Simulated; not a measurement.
## Band gap of WS2 (layers cut from the bulk crystal) from density functionals to GW

What gap does each level of theory give for WS2 (layers cut from the bulk crystal), and in what time?

Calculated with an electronic-structure code; density functionals, hybrids and G0W0, plane waves, PAW.

### 1. Set-up

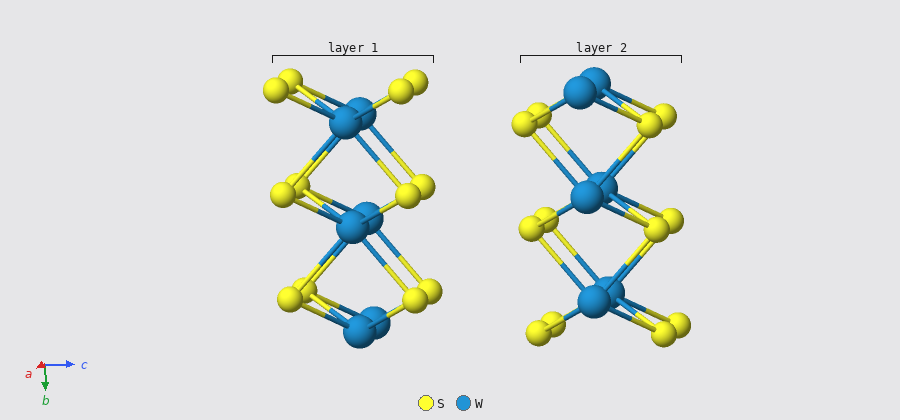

Start, viewed from the side, with the c axis across the page; sulfur yellow, tungsten blue. 2×3×1 cells are drawn.

The cell holds 6 atoms: 4 S and 2 W. Its edges and angles: a = 3.157 Å, b = 3.157 Å, c = 41.700 Å, α = 90.0°, β = 90.0°, γ = 120.0°. It derives from WS2. Regions: layer 1, 3 atoms (2 S and 1 W); layer 2, 3 atoms (2 S and 1 W). Vacuum lies along c.

The structure was relaxed with PBE-D3(BJ). The runs that relaxed it are not among those shown. Spin-orbit coupling is left out unless a step names it. The Coulomb interaction is cut off across the vacuum.

The logs state that the PAW files were generated under PBE.

### 2. PBE on the 9×9×1 mesh

Levels along a band path and on the mesh show where this functional puts the band edges.

This step: DFT, PBE, plane waves, PAW; PAW set soft_1.

input.yaml reads:

```yaml
crystal:
  lattice:
    - [3.1571023011, 0.0, 0.0]
    - [-1.5785511505, 2.7341307951, 0.0]
    - [0.0, 0.0, 41.7]
  atoms:
    - { symbol: S, position: [0.6666666667, 0.3333333333, 0.3892577191] }
    - { symbol: W, position: [0.3333333333, 0.6666666667, 0.4270625379] }
    - { symbol: S, position: [0.6666666667, 0.3333333333, 0.4648236041] }
    - { symbol: S, position: [0.3333333333, 0.6666666667, 0.5351763959] }
    - { symbol: W, position: [0.6666666667, 0.3333333333, 0.5729374621] }
    - { symbol: S, position: [0.3333333333, 0.6666666667, 0.6107422809] }
  periodic: [true, true, false]
kpoints:
  mp_grid: { grid: [9, 9, 1] }
  band_path:
    path:
      - [0, 0, 0]
      - [0.5, 0, 0]
      - [0.3333333333333, 0.3333333333333, 0]
      - [0, 0, 0]
    npoints: 10
hamiltonian:
  xc: pbe
  pseudopotentials: { kind: paw, paw: { folder: soft_1 } }
scf:
  occupations: { method: fermi_dirac, width: 0.02 }
  n_extra_bands: 6
output:
  eigenvalues: true
  write_density: true
  write_potential: true
  elf: true
  volumetric_format: npy
```

Started as:

```console
$ dft run input.yaml --threads 2 --pin off --max-ram 73728MiB --backend cuda --events-out ev --progress --plain --runs-dir out --devices 1 --max-vram 13GiB
```

Numbers of over 12 decimals in the logs are rounded to 6 here.

The program printed:

```text
scf.n_extra_bands = 6 over 26 filled bands (N_el = 52.0): the run solves 32 bands
GPUs: using 1 of 1 available (devices: 1).
Engine: dft, x86_64-unknown-linux-gnu
Pseudopotentials: kind: paw
Pseudopotential: S, paw, valence charge 6, recommended cutoff 420 eV (normal), soft_1/S.paw
Pseudopotential: W, paw, valence charge 14, recommended cutoff 420 eV (normal), soft_1/W.paw
Functional definition: PBE
  parameter kappa = 0.804
  parameter beta = 0.066725
  exchange = pbe_x(kappa = kappa, mu = beta*pi^2/3)
  correlation = pbe_c(beta = beta)
device memory: the entry about to start is reckoned to put 3.0 GiB on a device that reports 38.9 GiB free (of which the cap on the GPU budget leaves the run 13.0 GiB)
GPU FFT provider: cuFFT
GPU libraries: cuBLAS 13.8.2, cuFFT 12.4.0, cuSOLVER 12.3.4
Crystal: 6 atoms, lattice volume = 359.952 Å³
Basis set: ecut = 420 eV, 6919 PW (Γ)
Bands: 32, of which v1, the nominal top of the filled ones, is band 26 counted from 1 (25 counted from 0)
Symmetry: 12 space group operations
Space group: P-3m1 (ITA 164), of the structure as read, at distance tolerance 7.1e-5 Å
k-points: 12 of 81
Non-local potential: S, projectors of the file, l = 0: 2, l = 1: 2, l = 2: 1
Non-local potential: W, projectors of the file, l = 0: 3, l = 1: 2, l = 2: 2, l = 3: 1
PAW form: soft (Blöchl's): semilocal exchange-correlation on the pseudo side does not see the compensation charge
PAW one-centre angular grid: S, 110 points (default); XC on 64 Gauss nodes
PAW one-centre angular grid: W, 590 points (default); XC on 64 Gauss nodes
Initial density: superposition of atomic densities (neutral atoms: chi_scale 0, normalization atom)
Initial wavefunctions: pseudopotential atomic-orbital guess
GPU buffer pool allocated for 165888 grid points (all kernels)
GPU transforms: local potential and band sums: pruned to the plane-wave sphere, on 24×24×288
Functional: x = pbe(κ = 0.804, μ = 0.219515), c = pbe(β = 0.066725)
SCF iter   1: F=—  HF=-24385.791093 eV  |F-HF|=—  |Δ(HF+E_count)|=         —  Δρ=2.55e-2  dr2=2.65e0  ethr=3.10e-3  ⟨swp⟩=16.4  Hψ=3284  notcnv=0
preconditioner: auto → Resta (q_TF=auto, 1.976 Å⁻¹)  ε∞=2.8  [insulator: Δε(μ)=1.443 eV  Ē_g=8.745 eV  σ=0.020 eV  W_gap=1.00  n_scr=26 (ndim 8)  ℏωp=11.7 eV  f_vac=0.687  D(μ)=0.00/eV (n_scr^D=0)  ε∞_Penn≈2.8  vacuum switching on, ρ_ref=5.5e-3 e/Å³]
SCF iter   2: F=—  HF=-24385.088144 eV  |F-HF|=—  |Δ(HF+E_count)|=   7.03e-1  Δρ=1.08e-2  dr2=6.13e-1  ethr=3.10e-3  ⟨swp⟩=4.2  Hψ=1081  notcnv=0
SCF iter   3: F=—  HF=-24385.014275 eV  |F-HF|=—  |Δ(HF+E_count)|=   7.39e-2  Δρ=6.41e-3  dr2=2.08e-1  ethr=1.18e-3  ⟨swp⟩=4.1  Hψ=827  notcnv=0
SCF iter   4: F=—  HF=-24384.980360 eV  |F-HF|=—  |Δ(HF+E_count)|=   3.39e-2  Δρ=1.89e-3  dr2=8.83e-3  ethr=4.00e-4  ⟨swp⟩=3.8  Hψ=893  notcnv=0
SCF iter   5: F=—  HF=-24384.981530 eV  |F-HF|=—  |Δ(HF+E_count)|=   1.17e-3  Δρ=4.47e-4  dr2=1.36e-3  ethr=1.70e-5  ⟨swp⟩=3.2  Hψ=966  notcnv=0
SCF iter   6: F=—  HF=-24384.981541 eV  |F-HF|=—  |Δ(HF+E_count)|=   1.10e-5  Δρ=1.55e-4  dr2=6.76e-4  ethr=2.61e-6  ⟨swp⟩=3.7  Hψ=867  notcnv=0
SCF iter   7: F=—  HF=-24384.981575 eV  |F-HF|=—  |Δ(HF+E_count)|=   3.39e-5  Δρ=1.02e-4  dr2=1.85e-4  ethr=1.30e-6  ⟨swp⟩=3.2  Hψ=653  notcnv=0
SCF iter   8: F=—  HF=-24384.981331 eV  |F-HF|=—  |Δ(HF+E_count)|=   2.44e-4  Δρ=4.46e-5  dr2=3.25e-5  ethr=3.55e-7  ⟨swp⟩=1.8  Hψ=488  notcnv=0
SCF iter   9: F=—  HF=-24384.981702 eV  |F-HF|=—  |Δ(HF+E_count)|=   3.71e-4  Δρ=7.37e-6  dr2=1.02e-6  ethr=6.25e-8  ⟨swp⟩=3.1  Hψ=683  notcnv=0
SCF iter  10: F=-24384.981702 eV  HF=-24384.981702 eV  |F-HF|=6.35e-8  |Δ(HF+E_count)|=   1.50e-8  Δρ=2.01e-6  dr2=8.34e-8  ethr=1.92e-10  ⟨swp⟩=5.5  Hψ=2031  notcnv=0
SCF 1 converged in 10 iterations: F = -24384.981702 eV  dr2 = 8.34e-8
[...]
device memory: the entry about to start is reckoned to put 2.7 GiB on a device that reports 38.3 GiB free (of which the cap on the GPU budget leaves the run 13.0 GiB)
NSCF: frozen V_eff on 31 k-points
WARN: The output density's exchange-correlation potential varies sharply where the density is thin. Do not read a vacuum level from v_tot or v_xc, or from such a field of the output density. On a cell that repeats whose density bears no net charge and no dipole along the vacuum's axis use v_es (v_loc + v_h of the components); under efield.dipole_correction with no amplitude use v_es + v_field, which holds any externa [...]
SCF converged after 10 iterations
Free energy (F): -24384.981702 eV
Harris-Foulkes:  -24384.981702 eV  (|F-HF|=6.35e-8)
Internal energy: -24384.981702 eV  (E = F + TS)
E sigma→0 (E₀):  -24384.981702 eV
Fermi energy:    -4.565905 eV
--- Per-component energies (eV) ---
  E_band       = -1244.911046
  E_kinetic    = 1269.301423
  E_local      = -191946.070577  (includes V_loc(G=0)·N_el)
  E_nonlocal   = 87.687473
  E_hartree    = 95250.994799
  E_xc         = -892.229369
  E_vxc        = -795.319687  (∫ρ·V_xc dr)
  E_paw        = -19589.426267  (= ΣΔE_a)
  E_vpaw       = -362.554346  (= ΣTr[D̂ρ^β])
  E_aug_tail   = 0.000309  (compensation charges beyond the density's cutoff)
  E_ewald      = 91434.760507
  E_smearing   = -0.000000  (= −TS)
  E_closure    = 0.000000  (closes the sum)
  Σ components = -24384.981702   (vs F -24384.981702, Δ=0.00e0)
--- Band table (eV; the first three rows and the last of 12) ---
  k-point 0: bands = [... 22 lower, -7.2440, -7.2440, -6.0147, -5.2662, -2.7681, -2.7681, -2.7502, -2.7502, ... 2 higher]
  k-point 1: bands = [... 22 lower, -7.2043, -6.8469, -6.0608, -5.5699, -3.0839, -2.9688, -2.8912, -2.8677, ... 2 higher]
  k-point 2: bands = [... 22 lower, -7.4625, -7.0667, -6.4532, -6.3817, -3.5728, -3.1523, -3.1464, -3.0071, ... 2 higher]
  k-point 11: bands = [... 22 lower, -8.0860, -8.0860, -5.7589, -5.6389, -3.7599, -3.7599, -2.7652, -2.0900, ... 2 higher]
```

It took 6.2 s on 1 × NVIDIA H100 80GB HBM3 (shared by 6 runs) with 2 threads of AMD EPYC 7R13 (Zen 3), shared host; peak memory 1 GiB; 4.9 s of CPU time.

This step gave:

- filled bands: 26
- gap: 1.354 eV
- valence top at: Γ
- conduction bottom at: k = (0.167, 0.167, 0.000)
- least direct gap: 1.879 eV
- cell height: 41.70 Å
- thickness between outer atoms: 9.236 Å
- ionisation potential (top face): 5.266 eV
- electron affinity (top face): 3.912 eV

Over mesh and path the gap is 1.354 eV, from k = Γ to k = (0.167, 0.167, 0.000). The least direct gap found is 1.879 eV, at k = (0.333, 0.333, 0.000). On the 9×9×1 mesh alone the same run gives 1.451 eV, so that mesh misses an edge of PBE: 1.451 − 1.354 = +0.097 eV. The program's warnings for this run: xc potential rough in thin density.

### 3. PBE+SOC on the 9×9×1 mesh

This run has two-component orbitals with spin-orbit coupling.

This step: DFT, PBE with spin-orbit coupling, plane waves, PAW; PAW set soft_1.

input.yaml: that of step 2 with these lines changed.

```diff
@@ -17,18 +17,17 @@
     path:
-      - [0, 0, 0]
-      - [0.5, 0, 0]
-      - [0.3333333333333, 0.3333333333333, 0]
-      - [0, 0, 0]
-    npoints: 10
+      - [0.0, 0.0, 0.0]
+      - [0.5, 0.0, 0.0]
+      - [0.3333333333, 0.3333333333, 0.0]
+      - [0.1666666667, 0.1666666667, 0.0]
+    npoints: 1
 hamiltonian:
   xc: pbe
-  pseudopotentials: { kind: paw, paw: { folder: soft_1 } }
+  pseudopotentials: { kind: paw_fr, paw: { folder: soft_1 } }
 scf:
-  occupations: { method: fermi_dirac, width: 0.02 }
-  n_extra_bands: 6
+  occupations: { method: fixed }
+  n_extra_bands: 12
+magnetization:
+  noncollinear: true
+  spin_orbit: true
 output:
   eigenvalues: true
-  write_density: true
-  write_potential: true
-  elf: true
-  volumetric_format: npy
```

The program printed:

```text
[...]
GPUs: using 1 of 1 available (devices: 1).
[...]
non-collinear run that drives no moment, with spin-orbit: no starting moment large enough to seed its density (crystal.atoms[].spin), no starting occupations that ask for one, no magnetisation constraint and no magnetic field, so the semilocal B_xc is pinned to zero
[...]
GPU FFT provider: cuFFT
GPU libraries: cuBLAS 13.8.2, cuFFT 12.4.0, cuSOLVER 12.3.4
Crystal: 6 atoms, lattice volume = 359.952 Å³
Basis set: ecut = 420 eV, 6919 PW (Γ)
Bands: 64, of which v1, the nominal top of the filled ones, is band 52 counted from 1 (51 counted from 0)
Symmetry: 12 space group operations + 12 with time reversal
[...]
k-points: 12 of 81
Projection manifold: j_resolved (fully-relativistic pseudo-atomic orbitals)
[...]
GPU buffer pool allocated for 165888 grid points (all kernels)
[...]
site 1: m = (+0.0000, +0.0000, +0.0000) μB, |m| = 0.0000 μB  (R = 0.99 Å)
  site 2: m = (+0.0000, +0.0000, +0.0000) μB, |m| = 0.0000 μB  (R = 0.99 Å)
  site 3: m = (+0.0000, +0.0000, +0.0000) μB, |m| = 0.0000 μB  (R = 0.99 Å)
  site 4: m = (+0.0000, +0.0000, +0.0000) μB, |m| = 0.0000 μB  (R = 0.99 Å)
  site 5: m = (+0.0000, +0.0000, +0.0000) μB, |m| = 0.0000 μB  (R = 0.99 Å)
Free energy (F): -24434.232196 eV
[...]
Internal energy: -24434.232196 eV  (E = F + TS)
E sigma→0 (E₀):  -24434.232196 eV
Fermi energy:    -5.245478 eV
[...]
--- Band table (eV; the first three rows and the last of 12) ---
  k-point 0: bands = [... 48 lower, -5.9793, -5.9793, -5.2455, -5.2455, -2.8441, -2.8441, -2.8387, -2.8387, ... 8 higher]
  k-point 1: bands = [... 48 lower, -6.0341, -6.0341, -5.5521, -5.5521, -3.1541, -3.1541, -3.0652, -3.0652, ... 8 higher]
  k-point 2: bands = [... 48 lower, -6.4309, -6.4309, -6.3602, -6.3602, -3.6141, -3.6141, -3.2640, -3.2640, ... 8 higher]
  k-point 11: bands = [... 48 lower, -5.9076, -5.9076, -5.4732, -5.4732, -3.8039, -3.8039, -3.7646, -3.7646, ... 8 higher]
[key lines of the parts left out:]
SCF converged after 10 iterations
Magnetization: |M| = 0.0000 μB,  M = (+0.0000, +0.0000, +0.0000) μB
```

Elapsed: 4.5 s, on 1 × NVIDIA H100 80GB HBM3 (shared by 6 runs) with 2 threads; peak memory 1 GiB.

This step gave:

| Item | Value |
| --- | --- |
| gap | 1.291 eV |
| valence top at | Γ |
| conduction bottom at | k = (0.167, 0.167, 0.000) |
| least direct gap | 1.669 eV |
| cell height | 41.70 Å |
| thickness between outer atoms | 9.236 Å |
| ionisation potential (top face) | 5.245 eV |
| electron affinity (top face) | 3.955 eV |

Over mesh and listed points the gap is 1.291 eV, from k = Γ to k = (0.167, 0.167, 0.000). The least direct gap found is 1.669 eV, at k = (0.333, 0.333, 0.000). On the 9×9×1 mesh alone the same run gives 1.386 eV, so that mesh misses an edge of PBE+SOC: 1.386 − 1.291 = +0.095 eV. PBE+SOC against PBE: 1.291 − 1.354 = −0.063 eV, with the same mesh, set of files (read in its fully relativistic form for the spin-orbit run) and cutoff, and both edges at the same k points. The spin-orbit run sees mesh and listed points alone, so its gap is an upper bound: the coupling can move an edge off these points, and the change over the zone, its sign included where it is small, is not known.

### 4. HSE06 on the 9×9×1 mesh

HSE06 mixes in a quarter of exact exchange at short range.

This step: DFT, HSE06, plane waves, PAW; PAW set soft_1.

input.yaml: that of step 3 with these lines changed.

```diff
@@ -23,10 +23,7 @@
 hamiltonian:
-  xc: pbe
-  pseudopotentials: { kind: paw_fr, paw: { folder: soft_1 } }
+  xc: hse06
+  pseudopotentials: { kind: paw, paw: { folder: soft_1 } }
 scf:
   occupations: { method: fixed }
-  n_extra_bands: 12
-magnetization:
-  noncollinear: true
-  spin_orbit: true
+  n_extra_bands: 6
 output:
```

The program printed:

```text
[...]
GPUs: using 1 of 1 available (devices: 1).
[...]
davidson cushion auto → on  (no smearing: the cushion is to keep the highest requested band from converging to the state above it; pin scf.eigensolver.cushion to override)
[...]
GPU FFT provider: cuFFT
GPU libraries: cuBLAS 13.8.2, cuFFT 12.4.0, cuSOLVER 12.3.4
Crystal: 6 atoms, lattice volume = 359.952 Å³
Basis set: ecut = 420 eV, 6919 PW (Γ)
[...]
k-point 0: bands = [... 22 lower, -7.8691, -7.8691, -6.4750, -5.6680, -2.4553, -2.4553, -2.4242, -2.4242, ... 2 higher]
  k-point 1: bands = [... 22 lower, -7.8769, -7.5178, -6.5412, -6.0069, -2.8309, -2.7006, -2.6067, -2.5679, ... 2 higher]
  k-point 2: bands = [... 22 lower, -8.2042, -7.7792, -6.9874, -6.9085, -3.3680, -2.9150, -2.9133, -2.7594, ... 2 higher]
  k-point 11: bands = [... 22 lower, -8.9232, -8.9232, -6.1668, -6.0378, -3.6684, -3.6684, -2.4287, -1.6796, ... 2 higher]
  the weakly bound empty levels are not read free of the cell's end (exact_exchange)
[key lines of the parts left out:]
Free energy (F): -24388.936646 eV
Fermi energy:    -5.667983 eV
```

The job ended after 35 s (1 × NVIDIA H100 80GB HBM3 (shared by 6 runs) with 2 threads; peak memory 1.9 GiB).

Numbers from this step:

```
gap                             : 1.922 eV
valence top at                  : Γ
conduction bottom at            : k = (0.167, 0.167, 0.000)
least direct gap                : 2.369 eV
ionisation potential (top face) : 5.668 eV
electron affinity (top face)    : 3.746 eV
exact-exchange fraction         : 0.25
```

Over mesh and listed points the gap is 1.922 eV, from k = Γ to k = (0.167, 0.167, 0.000). The least direct gap found is 2.369 eV, at k = (0.333, 0.333, 0.000). On the 9×9×1 mesh alone the same run gives 2.000 eV, so that mesh misses an edge of HSE06: 2.000 − 1.922 = +0.078 eV. HSE06 against PBE: 1.922 − 1.354 = +0.568 eV, with the same mesh, files and cutoff, and both edges at the same k points.

(Continued in part 2 of 2.)

[Paths, hosts, dates, memory and timing lines, banners, echoed tables and standing remarks are left out of the program output.]

[Logs are printed without paths, hosts, clocks, repeated set-up lines and the standing remarks that a program may print on its own settings, such as how far it seeks lower states.]

[Runs of the session that timed out or met a known fault of the program may be left out.]

[Cells called generated may have been cut or substituted from an entry of the Crystallography Open Database or the Materials Project.]

[Hosts, paths, dates, database ids (printed as entryN), source tags and the programs' standing remarks are cut or masked in the printed files.]
